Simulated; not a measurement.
**C₃H₃F: single points with varied inputs**

Aim: run C₃H₃F under a spread of inputs, and see what each costs and gives.

Program: an electronic-structure code, Gaussian basis. Level of theory: the settings change from run to run. These are calculated values, not measurements.

## Step 1: The relaxed structure

The geometry comes from an earlier relaxation with PBE0-D4 in a triple-zeta def2 set; it is a stationary point, not always the lowest conformer.

SMILES `C=C=CF`, 7 atoms, charge 0, spin multiplicity 1.

Atoms are counted from 1 here; the program's logs count them from 0.

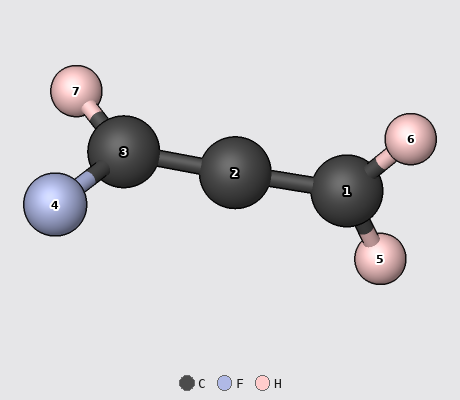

The structure; carbon dark grey, fluorine light blue, hydrogen pink; atoms are numbered from 1 in the order of the file.

## Step 2: rPW86-PBE/def2-TZVPP

Options: the search for lower states set to full.

Contents of in.yaml:

```yaml
crystal:
  periodic: [false, false, false]
  atoms:
    - {symbol: C, position_ang: [-0.891666, 0.967471, 0.011951]}
    - {symbol: C, position_ang: [-0.009169, 0.014465, 0.000682]}
    - {symbol: C, position_ang: [0.888232, -0.924463, 0.032207]}
    - {symbol: F, position_ang: [1.051708, -1.802283, -0.971473]}
    - {symbol: H, position_ang: [-1.888572, 0.810574, 0.414026]}
    - {symbol: H, position_ang: [-0.665622, 1.952493, -0.386472]}
    - {symbol: H, position_ang: [1.576290, -1.086258, 0.853380]}
basis:
  gaussian: {orbitals: def2-TZVPP}
hamiltonian: {xc: {name: rPW86-PBE}}
scf: {lower_state_search: full}
output: {forces: true}
```

Run with:

```bash
$ dft run in.yaml --threads 2 --pin off --events-out ev --progress --plain --max-ram 4352MiB
```

Standard output:

```text
Functional definition: rPW86-PBE
  name "rPW86-PBE"
  cite "Murray, Lee & Langreth, J. Chem. Theory Comput. 5, 2754 (2009) doi:10.1021/ct900365q"
  cite "Perdew, Burke & Ernzerhof, Phys. Rev. Lett. 77, 3865 (1996) doi:10.1103/PhysRevLett.77.3865"
  parent pbe
  exchange = rpw86_x
  correlation = pbe_c
873 factors; their error is unknown
mean field evaluation 1: about -5879.9774 eV, gradient 6.0e1 eV
mean field evaluation 2: about -5869.2913 eV, gradient 8.3e1 eV
mean field evaluation 4: about -5888.5684 eV, gradient 8.3e0 eV
mean field evaluation 8: about -5888.7211 eV, gradient 1.6e-1 eV
mean field evaluation 16: about -5888.7009 eV, gradient 5.8e-4 eV
mean field -5888.70090708 eV, -216.4057668302 hartree, gradient 5.5e-5 eV, S^2 0.000000; 0 other end points of the search recorded, 0 dependent functions left out
the calculation of the forces begins
reference -5888.70099608 eV, -216.4057701011 hartree; 15, 15 occupied and 151, 151 virtual orbitals, 873 factors
Total energy: -5888.70099608 eV, -216.4057701011 hartree
Atom 0 at    -0.891666     0.967471     0.011951 Å, force    -0.253228     0.270668    -0.000649 eV/Å
Atom 1 at    -0.009169     0.014465     0.000682 Å, force    -0.014816     0.032703     0.024268 eV/Å
Atom 2 at     0.888232    -0.924463     0.032207 Å, force     0.150215     0.344171     0.720304 eV/Å
Atom 3 at     1.051708    -1.802283    -0.971473 Å, force     0.174790    -0.777793    -0.842039 eV/Å
Atom 4 at    -1.888572     0.810574     0.414026 Å, force    -0.129488     0.031766     0.033975 eV/Å
Atom 5 at    -0.665622     1.952493    -0.386472 Å, force    -0.023010     0.131162    -0.034476 eV/Å
Atom 6 at     1.576290    -1.086258     0.853380 Å, force     0.095537    -0.032677     0.098617 eV/Å
Dipole moment:    -0.084489     0.239267     0.212495 e Å
```

It took 4.3 s on 2 threads of Arm Neoverse V1, shared host.

Largest force 1.160 eV/Å, dipole 1.59 D.

## Step 3: wB97X-V/def2-TZVPP

Options: atoms shaken by 0.15 Å, a grid of angular degree 47.

Contents of in.yaml:

```yaml
crystal:
  periodic: [false, false, false]
  atoms:
    - {symbol: C, position_ang: [-0.924072, 0.794177, 0.304797]}
    - {symbol: C, position_ang: [-0.134019, 0.034652, -0.005441]}
    - {symbol: C, position_ang: [1.034712, -0.779860, -0.232156]}
    - {symbol: F, position_ang: [0.900250, -1.684153, -1.081728]}
    - {symbol: H, position_ang: [-1.802652, 0.700144, 0.252145]}
    - {symbol: H, position_ang: [-0.725329, 1.980365, -0.663596]}
    - {symbol: H, position_ang: [1.516396, -0.893212, 0.682395]}
basis:
  gaussian: {orbitals: def2-TZVPP, final_grid: {core_spheres: 20, valence_spheres: 16, degree: 47}}
hamiltonian: {xc: {name: wB97X-V}}
output: {forces: true}
```

Same command.

Standard output, shortened:

```text
Functional definition: wB97X-V
  name "wB97X-V"
  cite "Mardirossian & Head-Gordon, Phys. Chem. Chem. Phys. 16, 9904 (2014) doi:10.1039/C3CP54374A"
  cite "Becke, J. Chem. Phys. 107, 8554 (1997) doi:10.1063/1.475007"
  cite "Vydrov & Van Voorhis, J. Chem. Phys. 133, 244103 (2010) doi:10.1063/1.3521275"
[...]
      + integral(e_c_pw_opposite_spin*poly(b97_u_opposite, cos0, cos1)) + vv10(b, c)
873 factors; their error is unknown
207 factors; integrals over basis functions are off by at most 2.0e-5 eV
[...]
mean field -5869.29331940 eV, -215.6925511380 hartree, gradient 4.8e-5 eV, S^2 0.000000; 0 other end points of the search recorded, 0 dependent functions left out
[...]
reference -5869.29331779 eV, -215.6925510790 hartree; 15, 15 occupied and 151, 151 virtual orbitals, 873 factors
Total energy: -5869.29331779 eV, -215.6925510790 hartree
Atom 0 at    -0.924072     0.794177     0.304797 Å, force     1.259489    14.646658    -0.979546 eV/Å
Atom 1 at    -0.134019     0.034652    -0.005441 Å, force    15.906494   -12.901198    -3.873445 eV/Å
Atom 2 at     1.034712    -0.779860    -0.232156 Å, force    -6.586586     6.415705     3.533180 eV/Å
Atom 3 at     0.900250    -1.684153    -1.081728 Å, force     0.819776    -3.815135    -3.771280 eV/Å
Atom 4 at    -1.802652     0.700144     0.252145 Å, force   -12.841640    -0.974356     1.148610 eV/Å
Atom 5 at    -0.725329     1.980365    -0.663596 Å, force    -0.460075    -2.526645     2.804765 eV/Å
Atom 6 at     1.516396    -0.893212     0.682395 Å, force     1.902542    -0.845029     1.137715 eV/Å
Dipole moment:    -0.075773     0.000993     0.106652 e Å
```

It took 5.5 s on 2 threads of Arm Neoverse V1, shared host.

Largest force 20.844 eV/Å, dipole 0.63 D.

## Step 4: r2SCANh/6-31G*

Set apart from the defaults: charge -1, multiplicity 2, D3(BJ) with three-body dispersion.

Contents of in.yaml:

```yaml
crystal:
  periodic: [false, false, false]
  atoms:
    - {symbol: C, position_ang: [-0.891666, 0.967471, 0.011951]}
    - {symbol: C, position_ang: [-0.009169, 0.014465, 0.000682]}
    - {symbol: C, position_ang: [0.888232, -0.924463, 0.032207]}
    - {symbol: F, position_ang: [1.051708, -1.802283, -0.971473]}
    - {symbol: H, position_ang: [-1.888572, 0.810574, 0.414026]}
    - {symbol: H, position_ang: [-0.665622, 1.952493, -0.386472]}
    - {symbol: H, position_ang: [1.576290, -1.086258, 0.853380]}
basis:
  gaussian: {orbitals: "6-31G*"}
total_charge: -1
magnetization: {spin_polarized: true, initial_magnetization: 1}
hamiltonian: {xc: {name: r2SCANh}, dispersion: d3bjatm}
output: {forces: true}
```

The command is unchanged.

Standard output, shortened:

```text
Functional definition: r2SCANh
  name "r2SCANh"
  cite "Bursch, Neugebauer, Ehlert & Grimme, J. Chem. Phys. 156, 134105 (2022) doi:10.1063/5.0086040"
  cite "Furness, Kaplan, Ning, Perdew & Sun, J. Phys. Chem. Lett. 11, 8208 (2020) doi:10.1021/acs.jpclett.0c02405"
  cite "Furness, Kaplan, Ning, Perdew & Sun, J. Phys. Chem. Lett. 11, 9248 (2020) doi:10.1021/acs.jpclett.0c03077"
  parent r2scan
[...]
653 factors; integrals over basis functions are off by at most 6.4e-4 eV
[...]
mean field -5868.60959364 eV, -215.6674246798 hartree, gradient 3.5e-5 eV, S^2 0.753950; 2 other end points of the search recorded, 0 dependent functions left out
[...]
reference -5868.60959860 eV, -215.6674248621 hartree; 16, 15 occupied and 50, 51 virtual orbitals, 653 factors
Total energy: -5868.63637856 eV, -215.6684090076 hartree
Atom 0 at    -0.891666     0.967471     0.011951 Å, force    -3.754077     4.086219     0.094080 eV/Å
Atom 1 at    -0.009169     0.014465     0.000682 Å, force     4.357451    -4.557532     0.153898 eV/Å
Atom 2 at     0.888232    -0.924463     0.032207 Å, force    -2.401799     3.867342     1.853209 eV/Å
Atom 3 at     1.051708    -1.802283    -0.971473 Å, force     1.233271    -2.908051    -2.271259 eV/Å
Atom 4 at    -1.888572     0.810574     0.414026 Å, force    -0.186863     0.168378     0.008736 eV/Å
Atom 5 at    -0.665622     1.952493    -0.386472 Å, force    -0.157200     0.196093    -0.014302 eV/Å
Atom 6 at     1.576290    -1.086258     0.853380 Å, force     0.909217    -0.852449     0.175638 eV/Å
Dipole moment:     0.280121    -0.324264    -0.034814 e Å
```

It took 3.7 s on 2 threads of Arm Neoverse V1, shared host.

Largest force 6.307 eV/Å, ⟨S²⟩ 0.754.

## Step 5: B2GP-PLYP/STO-3G

Set apart from the defaults: finite nuclei, relativity set to none.

in.yaml, as its differences from that of step 4:

```diff
@@ -11,6 +11,4 @@
 basis:
-  gaussian: {orbitals: "6-31G*"}
-total_charge: -1
-magnetization: {spin_polarized: true, initial_magnetization: 1}
-hamiltonian: {xc: {name: r2SCANh}, dispersion: d3bjatm}
+  gaussian: {orbitals: STO-3G, nuclear_model: gaussian}
+hamiltonian: {xc: {name: B2GP-PLYP}, pseudopotentials: {relativity: none}}
 output: {forces: true}
```

The command is unchanged.

Standard output, shortened:

```text
Functional definition: B2GP-PLYP
  name "B2GP-PLYP"
  cite "Karton, Tarnopolsky, Lamère, Schatz & Martin, J. Phys. Chem. A 112, 12868 (2008) doi:10.1021/jp801805p"
  cite "Becke, Phys. Rev. A 38, 3098 (1988) doi:10.1103/PhysRevA.38.3098"
  cite "Lee, Yang & Parr, Phys. Rev. B 37, 785 (1988) doi:10.1103/PhysRevB.37.785"
[...]
322 factors; integrals over basis functions are off by at most 3.0e-5 eV
[...]
mean field -5783.08195221 eV, -212.5243418300 hartree, gradient 3.0e-6 eV, S^2 0.000000; 0 other end points of the search recorded, 0 dependent functions left out
4 core orbitals not correlated: weight in the atoms' cores, before any rotation towards them, 1.000 or more for the frozen orbitals, at most 0.000 for the correlated occupied ones
reference -5783.08202543 eV, -212.5243445208 hartree; 11, 11 occupied and 8, 8 virtual orbitals, 322 factors
second order -6.49013440 eV of doubles, -0.00000000 eV of singles
[...]
Total energy: -5785.41847382 eV, -212.6102074153 hartree
Atom 0 at    -0.891666     0.967471     0.011951 Å, force    -0.254129     0.243967    -0.040165 eV/Å
Atom 1 at    -0.009169     0.014465     0.000682 Å, force    -0.367660     0.634870     0.344508 eV/Å
Atom 2 at     0.888232    -0.924463     0.032207 Å, force     0.343034    -0.214809     0.217278 eV/Å
Atom 3 at     1.051708    -1.802283    -0.971473 Å, force     0.295351    -1.326377    -1.440935 eV/Å
Atom 4 at    -1.888572     0.810574     0.414026 Å, force    -0.513076     0.072291     0.153044 eV/Å
Atom 5 at    -0.665622     1.952493    -0.386472 Å, force    -0.038152     0.515719    -0.156276 eV/Å
Atom 6 at     1.576290    -1.086258     0.853380 Å, force     0.534632     0.074340     0.922546 eV/Å
Dipole moment:    -0.011957     0.093150     0.114759 e Å
```

It took 1.1 s on 2 threads of Arm Neoverse V1, shared host.

Largest force 1.981 eV/Å, dipole 0.71 D.

## Step 6: r2SCAN0/def2-mTZVPP

Options: D3(BJ) dispersion, the search for lower states set to off.

in.yaml, as its differences from that of step 5:

```diff
@@ -11,4 +11,5 @@
 basis:
-  gaussian: {orbitals: STO-3G, nuclear_model: gaussian}
-hamiltonian: {xc: {name: B2GP-PLYP}, pseudopotentials: {relativity: none}}
+  gaussian: {orbitals: def2-mTZVPP}
+hamiltonian: {xc: {name: r2SCAN0}, dispersion: d3bj}
+scf: {lower_state_search: off}
 output: {forces: true}
```

Launched as before.

Standard output, shortened:

```text
Warning: the engine holds no damping parameters fitted to this dispersion correction and functional, so the run takes those fitted to r2scan0 beside the three-body term, which d3bj leaves out (hamiltonian.dispersion, under Limitations)
Functional definition: r2SCAN0
  name "r2SCAN0"
  cite "Bursch, Neugebauer, Ehlert & Grimme, J. Chem. Phys. 156, 134105 (2022) doi:10.1063/5.0086040"
  cite "Furness, Kaplan, Ning, Perdew & Sun, J. Phys. Chem. Lett. 11, 8208 (2020) doi:10.1021/acs.jpclett.0c02405"
  cite "Furness, Kaplan, Ning, Perdew & Sun, J. Phys. Chem. Lett. 11, 9248 (2020) doi:10.1021/acs.jpclett.0c03077"
  parent r2scan
[...]
880 factors; integrals over basis functions are off by at most 9.4e-4 eV
[...]
mean field -5872.76308736 eV, -215.8200627585 hartree, gradient 9.4e-6 eV, S^2 0.000000; 0 other end points of the search recorded, 0 dependent functions left out
[...]
reference -5872.76309367 eV, -215.8200629904 hartree; 15, 15 occupied and 81, 81 virtual orbitals, 880 factors
Total energy: -5872.79248726 eV, -215.8211431849 hartree
Atom 0 at    -0.891666     0.967471     0.011951 Å, force     0.076127    -0.087947    -0.009050 eV/Å
Atom 1 at    -0.009169     0.014465     0.000682 Å, force     0.015432    -0.023785    -0.010206 eV/Å
Atom 2 at     0.888232    -0.924463     0.032207 Å, force    -0.096805     0.184118     0.113841 eV/Å
Atom 3 at     1.051708    -1.802283    -0.971473 Å, force    -0.017708     0.048089     0.043198 eV/Å
Atom 4 at    -1.888572     0.810574     0.414026 Å, force     0.136651     0.006535    -0.049360 eV/Å
Atom 5 at    -0.665622     1.952493    -0.386472 Å, force    -0.015171    -0.135261     0.051378 eV/Å
Atom 6 at     1.576290    -1.086258     0.853380 Å, force    -0.098525     0.008250    -0.139801 eV/Å
Dipole moment:    -0.094947     0.270928     0.241716 e Å
Checks for a lower state left out: stability, starts, cluster_reference, orbital_swaps, neighbouring_geometries, increment
```

Run time: 1.8 s. Hardware: 2 threads of Arm Neoverse V1, shared host.

Largest force 0.237 eV/Å, dipole 1.80 D.

(Part 1 of 2 ends here.)
